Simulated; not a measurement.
**SmAlS3 (model structure): what the settings do to the optical spectrum**

Aim: to see which settings the spectrum of SmAlS3 (model structure) depends on, and what each costs. The structure is a model built here, which may or may not match a known phase. It was built so: All Cr replaced by Al and O replaced by S in the Pm-3m structure of SmCrO3.

Calculated with an electronic-structure code; DFT, PBE+U, plane-wave PAW, default files, scalar-relativistic, independent-particle optical response without local fields.

In doubt: a part-filled 4f shell, where there is one, can sit in one of many states, so energies may not be the lowest and differences between runs may mislead; derivatives with an open 4f shell can jump between states (step 2), which bears on forces and vibrations.

**1. Starting point**

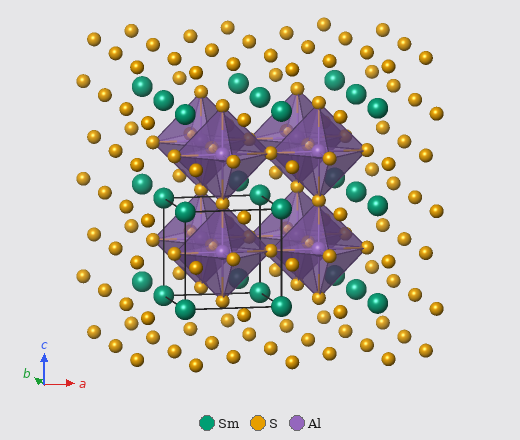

Start, viewed slightly off an axis; samarium teal, sulfur orange, aluminium purple. 2×2×2 cells are drawn. Some periodic images of atoms are drawn too.

**2. Relaxation**

The structure was built or cut out here, so it is relaxed before any spectrum is computed.

This step: DFT, PBE+U, plane-wave PAW, default files, scalar-relativistic, relaxation.

Contents of input.yaml:

```yaml
crystal:
  lattice:
    - [4.50285234, 0.0, 0.0]
    - [0.0, 4.50285234, 0.0]
    - [0.0, 0.0, 4.50285234]
  atoms:
    - { symbol: Sm, position: [0.0, 0.0, 0.0], spin: 5.0 }
    - { symbol: S, position: [0.5, 0.0, 0.5] }
    - { symbol: S, position: [0.0, 0.5, 0.5] }
    - { symbol: S, position: [0.5, 0.5, 0.0] }
    - { symbol: Al, position: [0.5, 0.5, 0.5] }
magnetization:
  spin_polarized: true
kpoints:
  mp_grid: { grid: [5, 5, 5] }
scf:
  occupations: { method: fermi_dirac, width: 0.05 }
hamiltonian:
  xc: pbe
  pseudopotentials: { kind: paw }
  hubbard: [{ species: Sm, l: f, u_eff: 6 }]
output:
  forces: true
  stress: true
relax:
  f_tol: 0.02
  max_steps: 50
  cell: {}
```

Launch:

```bash
$ dft run input.yaml --threads 2 --pin off --max-ram 5120MiB --backend cpu --events-out ev --progress --plain --runs-dir out
```

Numbers of over 12 decimals in the logs are rounded to 6 here.

Output:

```text
Sm: projections on atomic orbitals take those of the free atom [Kr 4d10] 4f6 5s2 5p6 5d0 6s2, of charge +0.00 (hamiltonian.pseudopotentials.projection_atoms); the dataset's partial waves leave at most 1.0e-3 of an orbital's norm unspanned inside its sphere
[...]
cell:  # Å, volume = 105.1229 Å³
    - [4.716729, 0, 0]
    - [0, 4.725147, 0.0]
    - [0, 0.0, 4.716729]
  atoms:
    - { symbol: Sm, position: [0, 0, 0] }
    - { symbol: S, position: [0.5, 0, 0.5] }
    - { symbol: S, position: [0, 0.500000, 0.5] }
    - { symbol: S, position: [0.5, 0.500000, 0] }
    - { symbol: Al, position: [0.5, 0.500000, 0.5] }
[key lines of the parts left out:]
SCF converged after 6 iterations
Magnetization: 5.9363 μB (21.4682 up, 15.5318 down)
Free energy (F): -11493.402140 eV
Fermi energy:    7.775279 eV
P = ⅓ Tr σ = 0.0085 GPa (0.085 kbar)
```

Elapsed: 2 min, on 2 threads of Arm Neoverse V2, shared host; peak memory 0.6 GiB.

The steps of the relaxation:

| step | energy less that of the first step (eV) | largest force component (eV/Å) | pressure (GPa) | volume (Å³) |
| --- | --- | --- | --- | --- |
| 1 | 0.0000 | 0.0000 | 11.75 | 91.30 |
| 2 | -0.3733 | 0.0000 | 2.16 | 100.43 |
| 3 | -0.3910 | 0.0000 | 0.37 | 102.76 |
| 4 | -0.3915 | 0.0000 | -0.01 | 103.28 |
| 5* | -0.3944 | 0.0000 | 0.01 | 103.28 |
| 6 | -1.9021 | 0.0000 | 1.26 | 103.28 |
| 7 | -1.9087 | 0.0000 | 0.27 | 104.72 |
| 8 | -1.9089 | 0.0000 | 0.01 | 105.11 |
| 9 | -1.9089 | 0.0000 | 0.00 | 105.12 |
| 10 | -1.9089 | 0.0000 | 0.00 | 105.12 |
| 11* | -1.9095 | 0.0000 | 0.01 | 105.12 |
| 11* | -1.9095 | 0.0000 | 0.01 | 105.12 |

Relaxation steps marked * repeat the geometry before them on a plane-wave basis chosen anew for their cell, so energy and pressure can jump there.

| cell as run | before | after | change |
| --- | --- | --- | --- |
| a (Å) | 4.503 | 4.717 | +4.7 % |
| b (Å) | 4.503 | 4.725 | +4.9 % |
| c (Å) | 4.503 | 4.717 | +4.7 % |
| volume (Å³/atom) | 18.26 | 21.02 | +15.1 % |

The relaxed structure:

```xyz
5
Lattice="4.7167 0.0000 0.0000 0.0000 4.7251 0.0000 0.0000 0.0000 4.7167" Properties=species:S:1:pos:R:3 pbc="T T T"
Sm    0.0000    0.0000    0.0000
S     2.3584    0.0000    2.3584
S     0.0000    2.3626    2.3584
S     2.3584    2.3626    0.0000
Al    2.3584    2.3626    2.3584
```

The relaxation ends with a pressure of 0.01 GPa.

**3. Spectrum**

With the density converged, the vertical transitions are summed over the zone.

This step: DFT, PBE+U, plane-wave PAW, default files, scalar-relativistic, independent-particle optical response without local fields.

Contents of input.yaml:

```yaml
crystal:
  lattice:
    - [4.7167293409, 0.0, 0.0]
    - [0.0, 4.7251466114, 0.0]
    - [0.0, 0.0, 4.7167293409]
  atoms:
    - { symbol: Sm, position: [0.0, 0.0, 0.0], spin: 5.0 }
    - { symbol: S, position: [0.5, 0.0, 0.5] }
    - { symbol: S, position: [0.0, 0.5, 0.5] }
    - { symbol: S, position: [0.5, 0.5, 0.0] }
    - { symbol: Al, position: [0.5, 0.5, 0.5] }
magnetization:
  spin_polarized: true
kpoints:
  mp_grid: { grid: [6, 6, 6] }
scf:
  occupations: { method: fermi_dirac, width: 0.1 }
hamiltonian:
  xc: pbe
  pseudopotentials: { kind: paw }
  hubbard: [{ species: Sm, l: f, u_eff: 6 }]
output:
  optics:
    e_range: [0, 30]
    de: 0.05
    sigma: 0.15
    drude_damping: 0.05
    nscf_kmesh: { grid: [7, 7, 7] }
    bands: auto
```

Output:

```text
[...]
Crystal: 5 atoms, lattice volume = 105.123 Å³
Basis set: ecut = 420 eV, 2103 PW (Γ)
Bands: 32, of which v1, the nominal top of the filled ones, is band 19 counted from 1 (18 counted from 0)
[...]
k-points: 40 of 216
[...]
SCF 1 converged in 13 iterations: F = -11493.404888 eV  dr2 = 7.70e-12
[...]
SCF converged after 38 iterations (25 of them in the search for the orbital order of the open f shells)
Magnetization: 5.7333 μB (21.3666 up, 15.6334 down)
[...]
Free energy (F): -11493.404888 eV
[...]
Fermi energy:    7.786300 eV
[...]
(head of the table of spectra)
# intraband_term = drude
# n_periodic_directions = 3
# eps1_interband_at_0(xx yy zz xy xz yz) = 44.880993 40.511027 44.880993 0.000000 0.000000 0.000000
# eps1_interband_at_0_completed(xx yy zz) = 44.899759 40.529953 44.899759
# k_sum = mesh_cells
# eps2_relative_error = 0.0003
# drude_weight_relative_error = 0.0013
# eps1_interband_at_0_relative_error = 0.0065
# f_sum_interband_n_eff(xx yy zz) = 28.588977 28.586263 28.588977
# f_sum_interband_n_eff_momentum_only(xx yy zz) = 36.497119 36.481774 36.497119
# fermi_ev = 7.771950
# fermi_mp_grid = 7 7 7
# fermi_mp_shift = 0 0 0
# occupation_method = fermi_dirac
# smearing_width_ev = 1e-1
# drude_damping_ev = 5e-2
# drude_plasma_energy_squared_ev2(xx yy zz xy xz yz) = 8.547362 8.386007 8.547362 0.000000 0.000000 0.000000
# drude_plasma_energy_ev(xx yy zz) = 2.923587 2.895860 2.923587
# f_sum_intraband_n_eff(xx yy zz) = 0.651650 0.639349 0.651650
# f_sum_n_eff(xx yy zz) = 29.240627 29.225612 29.240627 of n_electrons = 37.000000
```

It took 13 min on 2 threads; peak memory 2.2 GiB.

Numbers from this step:

```
magnetization                                                : 5.733 μB
absolute magnetization                                       : 6.190 μB
site moments                                                 : 5.863, -0.06857, -0.05190, -0.05190, 0.001748 μB
main peak of the optical conductivity above 1 eV, first axis : 5.764 eV
centre of weight of the strongest loss peak in the window    : 25.59 eV
Drude plasma energy, first axis                              : 2.924 eV
bands summed                                                 : 98
spectra valid up to                                          : 36.28 eV
program's estimate of the k-sum error in Im epsilon          : 0.03 %
electrons in the f-sum                                       : 29.24
```

Table of Im ε by photon energy; read off at these points:

| photon energy (eV) | E ∥ x or z | E ∥ y |
| --- | --- | --- |
| 2.0 | 2.28 | 2.53 |
| 4.0 | 2.49 | 2.82 |
| 5.7 | 11.9 | 12.0 |
| 6.0 | 10.8 | 10.7 |
| 8.0 | 5.77 | 5.68 |
| 10.0 | 2.68 | 2.73 |
| 12.0 | 1.65 | 1.64 |
| 14.0 | 0.762 | 0.766 |
| 16.0 | 0.477 | 0.488 |
| 18.0 | 0.277 | 0.275 |
| 20.0 | 0.480 | 0.480 |
| 22.0 | 1.54 | 1.56 |
| 22.4 | 1.76 | 1.80 |
| 24.0 | 0.865 | 0.872 |
| 26.0 | 0.241 | 0.244 |
| 28.0 | 0.156 | 0.154 |
| 30.0 | 0.131 | 0.131 |

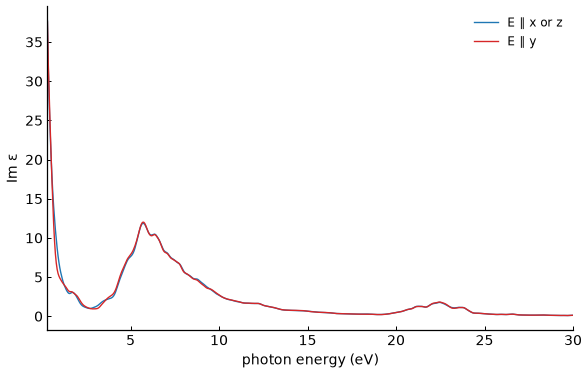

Im ε, plotted against photon energy.

**4. Cutoff, 600 eV**

The plane-wave cutoff bounds the basis of the wave functions.

input.yaml, as its differences from that of step 3:

```diff
@@ -21,2 +21,4 @@
   hubbard: [{ species: Sm, l: f, u_eff: 6 }]
+basis:
+  ecutwfc: 600
 output:
```

Output:

```text
[...]
Crystal: 5 atoms, lattice volume = 105.123 Å³
Basis set: ecut = 600 eV, 3439 PW (Γ)
Bands: 32, of which v1, the nominal top of the filled ones, is band 19 counted from 1 (18 counted from 0)
[...]
k-points: 40 of 216
[...]
SCF 1 converged in 13 iterations: F = -11493.409916 eV  dr2 = 6.40e-12
[...]
SCF converged after 31 iterations (18 of them in the search for the orbital order of the open f shells)
Magnetization: 5.7339 μB (21.3670 up, 15.6330 down)
[...]
Free energy (F): -11493.409916 eV
[...]
Fermi energy:    7.785682 eV
[...]
(head of the table of spectra)
# intraband_term = drude
# n_periodic_directions = 3
[...]
# eps1_interband_at_0_completed(xx yy zz) = 44.868237 40.541253 44.868237
# k_sum = mesh_cells
# eps2_relative_error = 0.0003
# drude_weight_relative_error = 0.0013
# eps1_interband_at_0_relative_error = 0.0065
# f_sum_interband_n_eff(xx yy zz) = 28.587228 28.584359 28.587228
# f_sum_interband_n_eff_momentum_only(xx yy zz) = 36.491619 36.476289 36.491619
# fermi_ev = 7.771261
# fermi_mp_grid = 7 7 7
# fermi_mp_shift = 0 0 0
# occupation_method = fermi_dirac
# smearing_width_ev = 1e-1
# drude_damping_ev = 5e-2
[...]
# drude_plasma_energy_ev(xx yy zz) = 2.924537 2.897123 2.924537
# f_sum_intraband_n_eff(xx yy zz) = 0.652074 0.639906 0.652074
# f_sum_n_eff(xx yy zz) = 29.239302 29.224265 29.239302 of n_electrons = 37.000000
```

Run time: 14 min. Hardware: 2 threads; peak memory 2.6 GiB.

This step gave:

- magnetization: 5.734 μB
- site moments: 5.864, -0.06847, -0.05183, -0.05183, 0.001746 μB
- main peak of the optical conductivity above 1 eV, first axis: 5.765 eV
- Drude plasma energy, first axis: 2.925 eV
- spectra valid up to: 36.27 eV

The runs together, line E ∥ x or z. The Im ε, E ∥ x or z by photon energy; read off at these points:

| photon energy (eV) | base run | cutoff, 600 eV |
| --- | --- | --- |
| 2.0 | 2.28 | 2.28 |
| 4.0 | 2.49 | 2.49 |
| 5.7 | 11.9 | 11.9 |
| 6.0 | 10.8 | 10.8 |
| 8.0 | 5.77 | 5.77 |
| 10.0 | 2.68 | 2.68 |
| 12.0 | 1.65 | 1.65 |
| 14.0 | 0.762 | 0.762 |
| 16.0 | 0.477 | 0.477 |
| 18.0 | 0.277 | 0.277 |
| 20.0 | 0.480 | 0.482 |
| 22.0 | 1.54 | 1.55 |
| 22.4 | 1.76 | 1.76 |
| 24.0 | 0.865 | 0.862 |
| 26.0 | 0.241 | 0.241 |
| 28.0 | 0.156 | 0.156 |
| 30.0 | 0.131 | 0.131 |

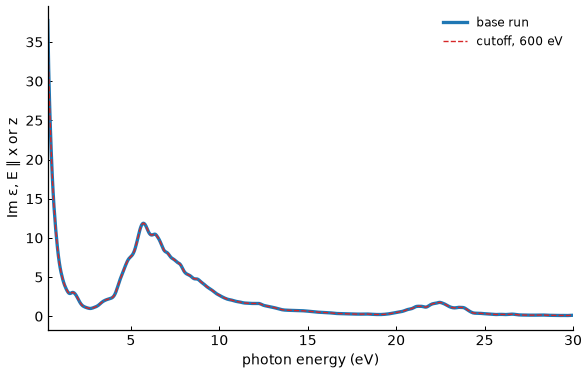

Im ε, E ∥ x or z against photon energy.

The conductivity's main peak above 1 eV stays at 5.76 eV, the Drude plasma energy along the first axis stays at 2.92 eV and the centre of weight of the strongest loss peak stays at 25.6 eV, at about the same cost.

**5. Bands for a narrow window**

Transitions reach only as high as the empty bands summed, and the bands left out also lower the static response.

input.yaml, as its differences from that of step 4:

```diff
@@ -21,4 +21,2 @@
   hubbard: [{ species: Sm, l: f, u_eff: 6 }]
-basis:
-  ecutwfc: 600
 output:
@@ -30,2 +28,2 @@
     nscf_kmesh: { grid: [7, 7, 7] }
-    bands: auto
+    bands: { spectra_wanted_up_to: 10 }
```

Output:

```text
[...]
Crystal: 5 atoms, lattice volume = 105.123 Å³
Basis set: ecut = 420 eV, 2103 PW (Γ)
Bands: 32, of which v1, the nominal top of the filled ones, is band 19 counted from 1 (18 counted from 0)
[...]
k-points: 40 of 216
[...]
SCF 1 converged in 13 iterations: F = -11493.404888 eV  dr2 = 7.70e-12
[...]
SCF converged after 38 iterations (25 of them in the search for the orbital order of the open f shells)
Magnetization: 5.7333 μB (21.3666 up, 15.6334 down)
[...]
Free energy (F): -11493.404888 eV
[...]
Fermi energy:    7.786300 eV
[...]
(head of the table of spectra)
# intraband_term = drude
# n_periodic_directions = 3
[...]
# eps1_interband_at_0_completed(xx yy zz) = 44.893334 40.523699 44.893334
# k_sum = mesh_cells
# eps2_relative_error = 0.0007
# drude_weight_relative_error = 0.0013
# eps1_interband_at_0_relative_error = 0.0069
# f_sum_interband_n_eff(xx yy zz) = 26.372176 26.380942 26.372176
# f_sum_interband_n_eff_momentum_only(xx yy zz) = 33.659179 33.647043 33.659179
# fermi_ev = 7.771932
# fermi_mp_grid = 7 7 7
# fermi_mp_shift = 0 0 0
# occupation_method = fermi_dirac
# smearing_width_ev = 1e-1
# drude_damping_ev = 5e-2
[...]
# drude_plasma_energy_ev(xx yy zz) = 2.923451 2.895769 2.923451
# f_sum_intraband_n_eff(xx yy zz) = 0.651590 0.639309 0.651590
# f_sum_n_eff(xx yy zz) = 27.023765 27.020250 27.023765 of n_electrons = 37.000000
```

The job ended after 5.9 min (2 threads; peak memory 1.6 GiB).

Numbers from this step:

| Item | Value |
| --- | --- |
| magnetization | 5.733 μB |
| site moments | 5.863, -0.06857, -0.05190, -0.05190, 0.001748 μB |
| main peak of the optical conductivity above 1 eV, first axis | 5.764 eV |
| Drude plasma energy, first axis | 2.923 eV |
| bands summed | 50 |
| spectra valid up to | 15.36 eV |
| program's estimate of the k-sum error in Im epsilon | 0.07 % |
| electrons in the f-sum | 27.02 |

The runs together, line E ∥ x or z. Im ε, E ∥ x or z against photon energy; read off at these points:

| photon energy (eV) | base run | bands for a narrow window |
| --- | --- | --- |
| 2.0 | 2.28 | 2.28 |
| 4.0 | 2.49 | 2.49 |
| 5.7 | 11.9 | 11.9 |
| 6.0 | 10.8 | 10.8 |
| 8.0 | 5.77 | 5.77 |
| 10.0 | 2.68 | 2.68 |
| 12.0 | 1.65 | - |
| 14.0 | 0.762 | - |
| 16.0 | 0.477 | - |
| 18.0 | 0.277 | - |
| 20.0 | 0.480 | - |
| 22.0 | 1.54 | - |
| 22.4 | 1.76 | - |
| 24.0 | 0.865 | - |
| 26.0 | 0.241 | - |
| 28.0 | 0.156 | - |
| 30.0 | 0.131 | - |

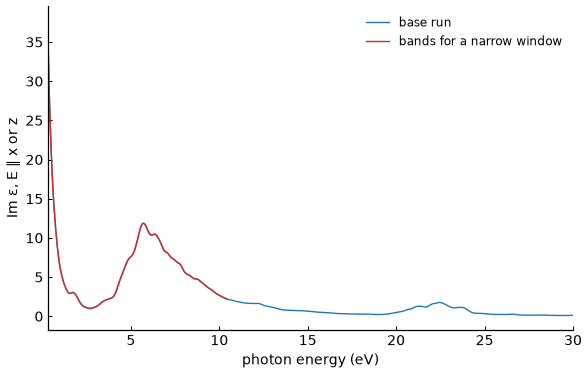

Im ε, E ∥ x or z against photon energy.

The conductivity's main peak above 1 eV stays at 5.76 eV and the Drude plasma energy along the first axis stays at 2.92 eV, in 47 % of the base run's time.

**6. Runs side by side**

Times are for 2 threads of Arm Neoverse V2, shared host. Results by setting:

| no. | run | Drude plasma energy, first axis (eV) | main peak of the optical conductivity above 1 eV, first axis (eV) | time | memory (GiB) |
| --- | --- | --- | --- | --- | --- |
| 1 | spectrum | 2.924 | 5.764 | 13 min | 2.2 |
| 2 | cutoff, 600 eV | 2.925 | 5.765 | 14 min | 2.6 |
| 3 | bands for a narrow window | 2.923 | 5.764 | 5.9 min | 1.6 |

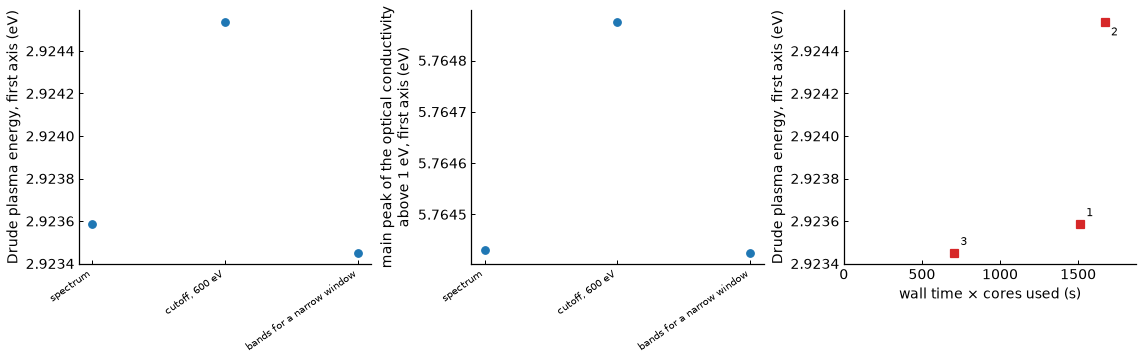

The series as plots; the last panel sets the first result against cost, with the runs numbered as in the table.

**7. What came out**

```json
{"main peak of the optical conductivity above 1 eV, first axis": "5.76 eV", "Drude plasma energy, first axis": "2.92 eV", "centre of weight of the strongest loss peak in the window, first axis": "25.6 eV"}
```

**Reading.** The Drude plasma energy along the first axis changes by under 1 % in “cutoff, 600 eV” and “bands for a narrow window”. Along x the bare Drude plasma energy is 2.9 eV; Re ε first rises through zero at 1.42 eV, far lower, because interband transitions screen the carriers. Im ε is 3.2 there, so the loss peak at that energy is weak. In the base run ε includes the program's bounded estimate of what the bands above those summed add. The carriers' damping of 0.05 eV is typed, not computed; at 0.8 eV the carriers give 8 % of Im ε along the first axis; the rest comes from the sum over bands, which at low energy also holds close bands and the noise of the mesh. Spin-orbit coupling is left out although heavy atoms are present. The magnetic state comes from one start and need not be the lowest. The cell grew by 15 % in the relaxation, which can come from the guessed start or, where layers or molecules are weakly bound, from the missing dispersion term; a larger cell lowers ε. The Fermi-Dirac width of 0.1 eV acts as an electron temperature of 1200 K in the carriers' term. Besides steps told in other documents, this task had 1 run with a known fault of program or setting; those not told in a step above aren't shown.

[Logs are printed without paths, hosts, clocks, repeated set-up lines and the standing remarks that a program may print on its own settings, such as how far it seeks lower states.]

[Hosts, paths, dates, database ids (printed as entryN), source tags and the programs' standing remarks are cut or masked in the printed files.]
